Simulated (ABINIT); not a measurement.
# How the atoms of CH₄ vibrate

CH₄ (space group I4̄3m, No. 217), a = 4.251 Å. Drawn are two of the zone-centre modes. The arrows give direction and relative size of each atom's displacement. Modes computed with LDA in ABINIT (a plane-wave cutoff of 1007 eV and 8 × 8 × 8 k-points), at the computed lattice constants.

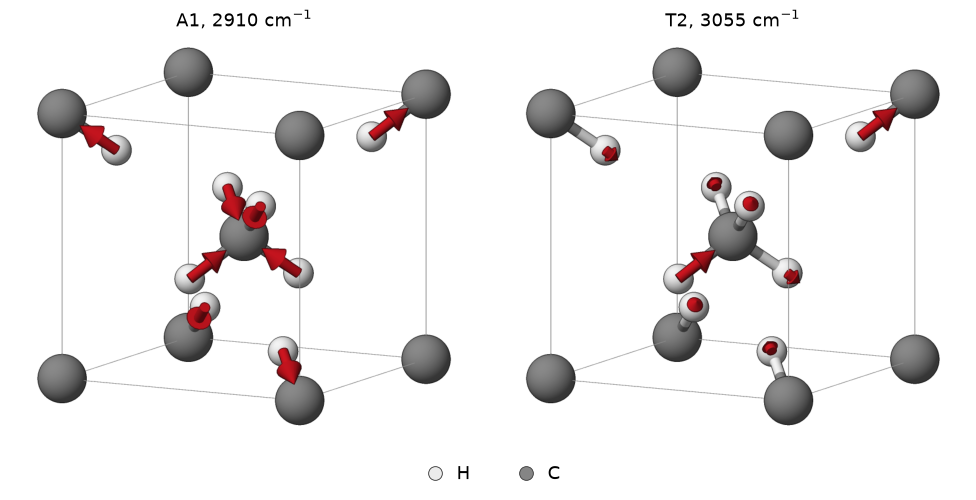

The A1 mode at 2910 cm⁻¹: only H atoms move. It is seen in Raman scattering. The T2 mode at 3055 cm⁻¹ is threefold, so the motion can also point elsewhere; in it H has 91 % of the kinetic energy. It is seen in Raman scattering.

The run says nothing on whether this crystal structure is the stable one.

Wall times in the study that this comes from, which may hold more runs than are used here (ABINIT, LDA, H4C, 5 atoms, k-mesh 8×8×8, cutoff 37 Ha), on shared hosts:

| run | hardware | wall time |
| --- | --- | --- |
| single point | 4 MPI ranks of Intel Xeon Platinum 8259CL at 2.50GHz (Skylake/Cascade Lake) | 7.4 s |
| zone-centre linear response | 4 MPI ranks of Intel Xeon Platinum 8259CL at 2.50GHz (Skylake/Cascade Lake) | 5.8 min |
| zone-centre analysis | 1 thread of Intel Xeon Platinum 8259CL at 2.50GHz (Skylake/Cascade Lake) | 1.8 s |

Each time is that of one step. Some steps read the files of earlier runs, which need not all be listed here.
